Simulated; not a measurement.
# Phonons of SrNbO3 (Pm-3m) against volume

Aim: how the phonons of SrNbO3 (Pm-3m) shift with volume, and the thermal expansion that follows.

Method: DFT PBEsol, scalar-relativistic, plane waves, PAW; PAW set soft_1.

### 1. Set-up

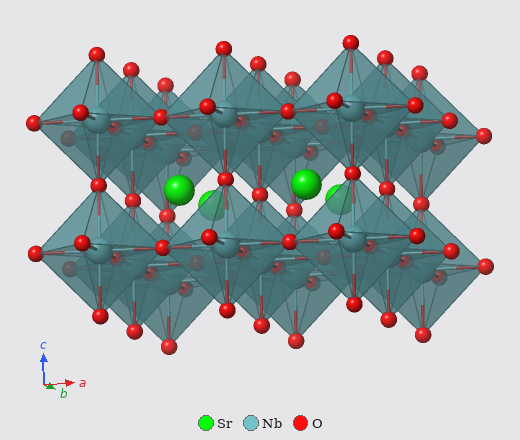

The cell as given, slightly off an axis (strontium green, niobium teal, oxygen red). 2×2×1 cells are drawn. Some periodic images of atoms are drawn too.

As a file:

```cif
data_structure
_symmetry_space_group_name_H-M 'Pm-3m'
_symmetry_Int_Tables_number 221
_cell_length_a 4.0180
_cell_length_b 4.0180
_cell_length_c 4.0180
_cell_angle_alpha 90.000
_cell_angle_beta 90.000
_cell_angle_gamma 90.000
_cell_volume 64.87
loop_
_atom_site_label
_atom_site_type_symbol
_atom_site_symmetry_multiplicity
_atom_site_Wyckoff_symbol
_atom_site_fract_x
_atom_site_fract_y
_atom_site_fract_z
_atom_site_occupancy
Sr1 Sr 1 b 0.50000 0.50000 0.50000 1
Nb1 Nb 1 a 0.00000 0.00000 0.00000 1
O1 O 3 d 0.00000 0.50000 0.00000 1
```

### 2. The dispersion

The cell comes from relaxations at this level that are not shown. Stability and thermal properties need the whole zone. Linear response on a 4×4×4 q mesh gives force constants as far as a supercell of that size would.

input.yaml reads:

```yaml
crystal:
  lattice:
    - [4.0179897552, 0.0, 0.0]
    - [0.0, 4.0179897552, 0.0]
    - [0.0, 0.0, 4.0179897552]
  atoms:
    - { symbol: Sr, position: [0.5, 0.5, 0.5] }
    - { symbol: Nb, position: [0.0, 0.0, 0.0] }
    - { symbol: O, position: [0.0, 0.5, 0.0] }
    - { symbol: O, position: [0.0, 0.0, 0.5] }
    - { symbol: O, position: [0.5, 0.0, 0.0] }
kpoints:
  mp_grid: { grid: [12, 12, 12] }
hamiltonian:
  xc: pbesol
  pseudopotentials: { kind: paw, paw: { folder: soft_1 }, xc_functional: pbe }
scf:
  occupations: { method: methfessel_paxton, width: 0.2 }
output:
  eigenvalues: true
phonons:
  method: dfpt
  qmesh: [4, 4, 4]
  temperatures: { t_max: 1000, t_step: 50 }
  qpath:
    path:
      - [[0.0, 0.0, 0.0], [0.0, 0.5, 0.0], [0.5, 0.5, 0.0], [0.0, 0.0, 0.0], [0.5, 0.5, 0.5], [0.0, 0.5, 0.0]]
      - [[0.5, 0.5, 0.5], [0.5, 0.5, 0.0]]
    npoints: 10
```

On the command line:

```
$ dft run input.yaml --threads 4 --pin off --max-ram 10240MiB --backend cpu --events-out ev --progress --plain --runs-dir out
```

Numbers of over 12 decimals in the logs are rounded to 6 here.

The log of the run:

```text
Engine: dft, x86_64-unknown-linux-gnu
Pseudopotentials: kind: paw
Pseudopotential: Sr, paw, valence charge 10, recommended cutoff 420 eV (normal), soft_1/Sr.paw
Pseudopotential: Nb, paw, valence charge 13, recommended cutoff 420 eV (normal), soft_1/Nb.paw
Pseudopotential: O, paw, valence charge 6, recommended cutoff 420 eV (normal), soft_1/O.paw
Functional definition: PBEsol
  exchange = pbesol_x
  correlation = pbesol_c
Crystal: 5 atoms, lattice volume = 64.867 Å³
Basis set: ecut = 420 eV, 1309 PW (Γ), exchange–correlation on 54×54×54 points (8 copies of the dense FFT grid, shifted against one another)
Bands: 26, of which v1, the nominal top of the filled ones, is band 21 counted from 1 (20 counted from 0)
Symmetry: 48 space group operations
k-points: 84 of 1728
Non-local potential: Sr, projectors of the file, l = 0: 3, l = 1: 2, l = 2: 2
Non-local potential: Nb, projectors of the file, l = 0: 3, l = 1: 2, l = 2: 2, l = 3: 1
Non-local potential: O, projectors of the file, l = 0: 2, l = 1: 2, l = 2: 1
PAW form: soft (Blöchl's): semilocal exchange-correlation on the pseudo side does not see the compensation charge
PAW frozen core: Sr, regenerated for the run's functional, and the local potential with it (the file was generated under x = pbe(κ = 0.804, μ = 0.219515), c = pbe(β = 0.066725))
PAW frozen core: Nb, regenerated for the run's functional, and the local potential with it (the file was generated under x = pbe(κ = 0.804, μ = 0.219515), c = pbe(β = 0.066725))
PAW frozen core: O, regenerated for the run's functional, and the local potential with it (the file was generated under x = pbe(κ = 0.804, μ = 0.219515), c = pbe(β = 0.066725))
PAW one-centre angular grid: Sr, 110 points (default); XC on 64 Gauss nodes
PAW one-centre angular grid: Nb, 590 points (default); XC on 64 Gauss nodes
PAW one-centre angular grid: O, 110 points (default); XC on 64 Gauss nodes
Initial density: superposition of atomic densities (chi_scale 0.1, normalization cell, long waves kept (reshape's long-wave potential 0.00 eV rms))
Initial wavefunctions: pseudopotential atomic-orbital guess
Functional: x = pbesol(κ = 0.804, μ = 0.123457), c = pbesol(β = 0.046)
SCF iter   1: F=—  HF=-9677.812092 eV  |F-HF|=—  |Δ(HF+E_count)|=         —  Δρ=5.71e-2  dr2=2.37e0  ethr=3.10e-3  ⟨swp⟩=7.2  Hψ=26855  notcnv=0
automatic band count: the SCF goes on with 31 bands, as 26 were too few: the levels above may hold too much charge
preconditioner: auto → Kerker (q_TF=auto, 2.527 Å⁻¹)  [metal: Δε(μ)=0.063 eV  Ē_g=14.857 eV  σ=0.200 eV  W_gap=0.26  n_scr=18 (ndim 8)  ℏωp=25.7 eV  f_vac=0.000  D(μ)=1.43/eV (n_scr^D=6)]
SCF iter   2: F=—  HF=-9677.450751 eV  |F-HF|=—  |Δ(HF+E_count)|=   3.61e-1  S|Δr|=    0.00e0  Δρ=3.25e-2  dr2=8.62e-1  ethr=3.10e-3  ⟨swp⟩=2.1  Hψ=3968  notcnv=0  defer=151
SCF iter   3: F=—  HF=-9677.223089 eV  |F-HF|=—  |Δ(HF+E_count)|=   2.28e-1  S|Δr|=    0.00e0  Δρ=6.21e-3  dr2=3.49e-2  ethr=2.10e-3  ⟨swp⟩=2.4  Hψ=4675  notcnv=0  defer=153
SCF iter   4: F=—  HF=-9677.217608 eV  |F-HF|=—  |Δ(HF+E_count)|=   5.48e-3  S|Δr|=    0.00e0  Δρ=1.99e-3  dr2=2.75e-3  ethr=8.51e-5  ⟨swp⟩=2.4  Hψ=4294  notcnv=0  defer=149
SCF iter   5: F=—  HF=-9677.217710 eV  |F-HF|=—  |Δ(HF+E_count)|=   1.02e-4  S|Δr|=    0.00e0  Δρ=1.70e-3  dr2=1.35e-3  ethr=6.72e-6  ⟨swp⟩=2.6  Hψ=3879  notcnv=0  defer=149
SCF iter   6: F=—  HF=-9677.217428 eV  |F-HF|=—  |Δ(HF+E_count)|=   2.82e-4  S|Δr|=    0.00e0  Δρ=2.61e-4  dr2=3.32e-5  ethr=3.29e-6  ⟨swp⟩=2.0  Hψ=3302  notcnv=0  defer=149
SCF iter   7: F=—  HF=-9677.217446 eV  |F-HF|=—  |Δ(HF+E_count)|=   1.73e-5  S|Δr|=    0.00e0  Δρ=6.94e-5  dr2=3.61e-6  ethr=8.10e-8  ⟨swp⟩=2.4  Hψ=3690  notcnv=0  defer=149
SCF iter   8: F=—  HF=-9677.217447 eV  |F-HF|=—  |Δ(HF+E_count)|=   1.82e-6  S|Δr|=    0.00e0  Δρ=1.32e-5  dr2=1.33e-7  ethr=8.81e-9  ⟨swp⟩=2.3  Hψ=3681  notcnv=0  defer=151
SCF iter   9: F=—  HF=-9677.217447 eV  |F-HF|=—  |Δ(HF+E_count)|=   9.93e-8  S|Δr|=    0.00e0  Δρ=3.41e-6  dr2=1.22e-8  ethr=3.24e-10  ⟨swp⟩=2.3  Hψ=3701  notcnv=0  defer=151
SCF iter  10: F=—  HF=-9677.217447 eV  |F-HF|=—  |Δ(HF+E_count)|=   4.36e-9  S|Δr|=    0.00e0  Δρ=9.62e-7  dr2=6.29e-10  ethr=2.98e-11  ⟨swp⟩=2.5  Hψ=3709  notcnv=0  defer=151
SCF iter  11: F=-9677.217447 eV  HF=-9677.217447 eV  |F-HF|=7.28e-12  |Δ(HF+E_count)|=  2.35e-10  S|Δr|=    0.00e0  Δρ=1.47e-7  dr2=9.70e-12  ethr=1.00e-12  ⟨swp⟩=12.6  Hψ=16268  notcnv=0
SCF 1 converged in 11 iterations: F = -9677.217447 eV  dr2 = 9.70e-12
  greatest PAW one-centre occupation: 0.998 electrons in one spin orbital (limit 2), on the Nb atom at site 1 (counted from 0), in its partial waves of l = 0
phonons: the bands overlap, so this run is a metal and interpolates without the dipole-dipole term. If the crystal is really an insulator or semiconductor, its LO-TO splitting is missing
NSCF: frozen V_eff on 84 k-points
NSCF: frozen V_eff on 343 k-points
DFPT response loops at q = (0, 0, 0) (fractional): preconditioner auto → Kerker (q_TF=auto, 2.527 Å⁻¹) (partly filled bands, converged f_vac=0.001); β = 1.00, the filter's whole step (`scf.mixing.beta` (0.50) is not read by the response loops under this deck's `scf.mixing.preconditioner`; to damp them name `kerker` or `kerker_dos`, under which they read `scf.mixing.beta`, and type it under 1.00, their step now; both keys bind the ground state too); Broyden in place of MSR1
NSCF: frozen V_eff on 1176 k-points
DFPT response loops at q = (0, 0, 0.25) (fractional): mixed as the last ones told, above
NSCF: frozen V_eff on 686 k-points
DFPT response loops at q = (0, 0, -0.5) (fractional): mixed as the last ones told, above
NSCF: frozen V_eff on 2016 k-points
DFPT response loops at q = (0, 0.25, 0.25) (fractional): mixed as the last ones told, above
NSCF: frozen V_eff on 1176 k-points
DFPT response loops at q = (0, 0.25, -0.5) (fractional): mixed as the last ones told, above
NSCF: frozen V_eff on 686 k-points
DFPT response loops at q = (0, -0.5, -0.5) (fractional): mixed as the last ones told, above
NSCF: frozen V_eff on 3456 k-points
DFPT response loops at q = (0.25, 0.25, 0.25) (fractional): mixed as the last ones told, above
NSCF: frozen V_eff on 2016 k-points
DFPT response loops at q = (0.25, 0.25, -0.5) (fractional): mixed as the last ones told, above
NSCF: frozen V_eff on 1176 k-points
DFPT response loops at q = (0.25, -0.5, -0.5) (fractional): mixed as the last ones told, above
NSCF: frozen V_eff on 686 k-points
DFPT response loops at q = (-0.5, -0.5, -0.5) (fractional): mixed as the last ones told, above
SCF converged after 11 iterations
Stability not checked: this state was not tested for a lower state beside it, because cold or Methfessel-Paxton smearing, or corrected tetrahedra, fill the levels in a way that the test cannot read (fill_not_monotonic; see scf.lower_state_search)
Free energy (F): -9677.217447 eV
Harris-Foulkes:  -9677.217447 eV  (|F-HF|=7.28e-12)
Internal energy: -9677.220363 eV  (E = F + TS)
E sigma→0 (E₀):  -9677.218176 eV
Entropy (-TS):   0.002915 eV (0.583 meV/atom)
Fermi energy:    13.704802 eV
Step filling:    the computed levels leave a gap of 0.0290 eV = 0.1 smearing widths at the electron count; against every level under it full and every level over it empty, smearing changes F+E_penalty+E_count by +0.993 meV and its σ→0 estimate by +0.264 meV
--- Per-component energies (eV) ---
  E_band       = -160.102300
  E_kinetic    = 1114.458775
  E_local      = -2393.558143  (includes V_loc(G=0)·N_el)
  E_nonlocal   = 484.896673
  E_hartree    = 777.597853
  E_xc         = -553.106488
  E_vxc        = -631.133739  (∫ρ·V_xc dr)
  E_paw        = -6135.912442  (= ΣΔE_a)
  E_vpaw       = -289.963817  (= ΣTr[D̂ρ^β])
  E_aug_tail   = 0.002275  (compensation charges beyond the density's cutoff)
  E_ewald      = -2972.027787
  E_core_change = 0.428921  (= ΣΔE_core)
  E_smearing   = 0.002915  (= −TS)
  E_closure    = -0.000000  (closes the sum)
  Σ components = -9677.217447   (vs F -9677.217447, Δ=0.00e0)
--- Band table (eV; the first three rows and the last of 84) ---
  k-point 0: bands = [... 17 lower, 9.5727, 9.5727, 9.5727, 12.3868, 12.3868, 12.3868, 15.2652, 15.2652, ... 6 higher]
  k-point 1: bands = [... 17 lower, 9.3154, 9.5383, 9.5383, 12.4051, 12.5895, 12.5895, 15.3649, 15.3810, ... 6 higher]
  k-point 2: bands = [... 17 lower, 8.7495, 9.4766, 9.4766, 12.4563, 13.1034, 13.1034, 15.6423, 15.6955, ... 6 higher]
  k-point 83: bands = [... 17 lower, 9.9677, 9.9677, 9.9677, 16.3855, 16.3855, 16.3855, 16.5752, 16.5752, ... 6 higher]
--- Phonons (Γ-DFPT): 4 representative perturbations + reference (Σ response iterations 12) ---
  ASR residual: 3.270e-4 → 0.000e0 eV/Å²; symmetrization residual: 3.423e-6 eV/Å²
  ASR residual per site (eV/Å²): 2.67e-4 3.27e-4 2.35e-4 2.35e-4 2.35e-4
  Γ frequencies (cm⁻¹): 0.00 0.00 0.00 88.68 88.68 88.68 290.53 290.53 290.53 360.02 360.02 360.02 618.14 618.14 618.14
--- Phonons (arbitrary-q DFPT): 10 irreducible q on the 4×4×4 mesh ---
  q = [0.0000, 0.0000, 0.0000] (star 1, of the zone-centre solve; hermiticity 2.95e-7, symmetrization 6.43e-14): -0.00 0.00 0.00 88.68 88.68 88.68 290.53 290.53 290.53 360.02 360.02 360.02 618.14 618.14 618.14
  q = [0.0000, 0.0000, 0.2500] (star 6, 9 solved perturbations in 4536 linear systems a pass and spin channel, the states on 588 of 1728 k-point pairs; hermiticity 4.17e-7, symmetrization 6.95e-14): 57.51 57.51 96.28 96.28 105.53 178.79 278.56 278.56 302.54 343.53 343.53 414.64 610.83 610.83 650.58
  q = [0.0000, 0.0000, -0.5000] (star 3, 9 solved perturbations in 2646 linear systems a pass and spin channel, the states on 343 of 1728 k-point pairs; hermiticity 1.95e-7, symmetrization 1.51e-10): 70.51 70.51 110.56 110.56 130.57 226.10 273.13 273.13 311.58 337.32 337.32 458.33 603.19 603.19 635.13
  q = [0.0000, 0.2500, 0.2500] (star 12, 9 solved perturbations in 7686 linear systems a pass and spin channel, the states on 1008 of 1728 k-point pairs; hermiticity 2.50e-7, symmetrization 1.72e-14): 66.66 79.09 102.29 116.96 147.82 197.56 235.06 277.80 317.34 333.47 375.08 411.92 603.39 643.37 656.25
  q = [0.0000, 0.2500, -0.5000] (star 12, 15 solved perturbations on 588 of 1728 k-point pairs; hermiticity 2.45e-7, symmetrization 1.53e-10): 69.41 81.43 106.55 133.18 137.39 200.59 248.18 279.43 304.79 358.71 370.75 442.97 595.54 639.36 678.97
  q = [0.0000, -0.5000, -0.5000] (star 3, 9 solved perturbations in 2646 linear systems a pass and spin channel, the states on 343 of 1728 k-point pairs; hermiticity 3.25e-7, symmetrization 1.58e-10): -95.32 69.59 92.08 92.08 159.85 244.17 244.17 286.28 286.28 403.70 403.70 407.05 587.85 640.41 709.85
  q = [0.2500, 0.2500, 0.2500] (star 8, 4 solved perturbations in 4536 linear systems a pass and spin channel, the states on 1728 of 1728 k-point pairs; hermiticity 1.37e-7, symmetrization 1.48e-13): 81.82 81.82 91.96 147.51 147.51 186.94 227.86 290.93 290.93 366.45 366.45 406.79 642.48 642.48 661.57
  q = [0.2500, 0.2500, -0.5000] (star 12, 9 solved perturbations in 7686 linear systems a pass and spin channel, the states on 1008 of 1728 k-point pairs; hermiticity 1.78e-7, symmetrization 1.53e-10): 81.09 84.73 97.80 134.21 135.75 158.93 238.02 291.10 306.10 372.64 375.91 430.41 645.00 652.79 702.85
  q = [0.2500, -0.5000, -0.5000] (star 6, 9 solved perturbations in 4536 linear systems a pass and spin channel, the states on 588 of 1728 k-point pairs; hermiticity 2.48e-7, symmetrization 1.56e-10): -94.50 84.93 94.78 94.78 138.01 138.01 248.81 311.95 311.95 400.86 400.86 402.01 659.27 673.40 739.05
  q = [-0.5000, -0.5000, -0.5000] (star 1, 4 solved perturbations in 931 linear systems a pass and spin channel, the states on 343 of 1728 k-point pairs; hermiticity 9.55e-9, symmetrization 1.72e-10): -92.04 -92.04 -92.04 97.48 97.48 97.48 319.82 319.82 319.82 396.89 396.89 396.89 691.65 691.65 771.79
  sum rule: each row above includes the acoustic sum rule's correction from the zone centre's row sums; it moved no ω² by more than (2.00 cm⁻¹)²
  mesh force constants: q→R imaginary residual 1.03e-18; ASR residual 3.270e-4 → 0.000e0 eV/Å²; symmetrization residual 2.487e-14 eV/Å²
  interpolated dispersion: 62 rows × 15 modes
  density of states and harmonic sums: on the 16×16×16 q-mesh, interpolated from the force constants of a 4×4×4 supercell (no non-analytic term)
  largest difference from the sums on the solved wave vectors: F 1.22e-2 eV, S 1.31e-5 and C_V 5.16e-6 eV/K
  zero-point energy: 0.285386 eV/cell   skipped modes (ω ≤ 0): 54, of them read as no rigid motion or as one in doubt: 51 (2.227e-1 modes/cell left out, lowest -95.32 cm⁻¹)   left out of the sums: 1.49e-2 of the cell's modes: C_V's classical limit lies that fraction below 3 k_B per atom; for a crystal, a wire or a layer, F and S can be off by more, and a phonons.interpolated_qmesh denser along its periods is the remedy for the sampling
```

The job ended after 15 min (4 threads of Intel Xeon 6975P-C (Granite Rapids), shared host; peak memory 5.9 GiB).

Numbers from this step:

| Quantity | Value |
| --- | --- |
| volume per atom | 12.97 Å³ |
| gap on the k-mesh | 0 eV |
| sum-rule residual before enforcement | 3.27e-4 eV/Å² |
| lowest frequency on the path | -95.32 cm⁻¹ |
| point group | m-3m |
| highest frequency on the path or at a solved wavevector | 771.8 cm⁻¹ |
| highest optical mode at the zone centre (no LO-TO term) | 618.1 cm⁻¹ |
| lowest optical zone-centre mode | 88.68 cm⁻¹ |
| lowest mode on the q mesh (acoustic modes at Γ apart) | -95.32 cm⁻¹ |

Frequencies (cm⁻¹) solved at each irreducible wavevector; negative means imaginary. Frequencies by wavevector, by row:

```
q in reciprocal lattice units  star  mode 1  mode 2  mode 3  mode 4  mode 13  mode 14  mode 15
                        0 0 0     1       0       0       0    88.7    618.1    618.1    618.1
                     0 0 0.25     6    57.5    57.5    96.3    96.3    610.8    610.8    650.6
                     0 0 -0.5     3    70.5    70.5   110.6   110.6    603.2    603.2    635.1
                  0 0.25 0.25    12    66.7    79.1   102.3     117    603.4    643.4    656.2
                  0 0.25 -0.5    12    69.4    81.4   106.5   133.2    595.5    639.4      679
                  0 -0.5 -0.5     3   -95.3    69.6    92.1    92.1    587.9    640.4    709.9
               0.25 0.25 0.25     8    81.8    81.8      92   147.5    642.5    642.5    661.6
               0.25 0.25 -0.5    12    81.1    84.7    97.8   134.2      645    652.8    702.9
               0.25 -0.5 -0.5     6   -94.5    84.9    94.8    94.8    659.3    673.4      739
               -0.5 -0.5 -0.5     1     -92     -92     -92    97.5    691.6    691.6    771.8
```

Symmetry leaves 10 wavevectors to solve. The lowest mode among them, the acoustic zeros apart, lies at q = (0, -0.5, -0.5) and is imaginary, 95.3i cm⁻¹, so the energy falls along it.

### 3. Relaxing at another volume, volume ratio 0.97

The volume is scaled by 0.97 and held; symmetry leaves nothing to relax, so this is a single point. The modes can then be followed against volume.

input.yaml, the sections that differ from step 2:

```yaml
crystal:
  lattice:
    - [3.9774012251, 0.0, 0.0]
    - [0.0, 3.9774012251, 0.0]
    - [0.0, 0.0, 3.9774012251]
  atoms:
    - { symbol: Sr, position: [0.5, 0.5, 0.5] }
    - { symbol: Nb, position: [0.0, 0.0, 0.0] }
    - { symbol: O, position: [0.0, 0.5, 0.0] }
    - { symbol: O, position: [0.0, 0.0, 0.5] }
    - { symbol: O, position: [0.5, 0.0, 0.0] }
output:
  forces: true
  stress: true
  eigenvalues: true
# kpoints, hamiltonian, scf: as in step 2
# phonons: removed
```

The log of the run:

```text
[...]
Crystal: 5 atoms, lattice volume = 62.921 Å³
Basis set: ecut = 420 eV, 1237 PW (Γ), exchange–correlation on 54×54×54 points (8 copies of the dense FFT grid, shifted against one another)
Bands: 26, of which v1, the nominal top of the filled ones, is band 21 counted from 1 (20 counted from 0)
Symmetry: 48 space group operations
[...]
k-points: 84 of 1728
[...]
k-point 0: bands = [... 17 lower, 10.0328, 10.0328, 10.0328, 12.8647, 12.8647, 12.8647, 15.7277, 15.7277, ... 6 higher]
  k-point 1: bands = [... 17 lower, 9.7631, 9.9990, 9.9990, 12.8842, 13.0767, 13.0767, 15.8348, 15.8491, ... 6 higher]
  k-point 2: bands = [... 17 lower, 9.1669, 9.9377, 9.9377, 12.9389, 13.6141, 13.6141, 16.1329, 16.1788, ... 6 higher]
  k-point 83: bands = [... 17 lower, 10.3965, 10.3965, 10.3965, 17.0691, 17.0691, 17.0691, 17.1173, 17.1173, ... 6 higher]
[key lines of the parts left out:]
SCF converged after 8 iterations
Free energy (F): -9677.181073 eV
Fermi energy:    14.247730 eV
P = ⅓ Tr σ = 6.1557 GPa (61.557 kbar)
```

The job ended after 1.5 s (4 threads; peak memory 0.49 GiB).

This run has no spin polarisation although its electron count is odd.

Numbers from this step:

* pressure: 6.156 GPa
* volume per atom: 12.58 Å³

[end of part 1 of 2]

[Logs are printed without paths, hosts, clocks, repeated set-up lines and the standing remarks that a program may print on its own settings, such as how far it seeks lower states.]

[Hosts, paths, dates, database ids (printed as entryN), source tags and the programs' standing remarks are cut or masked in the printed files.]
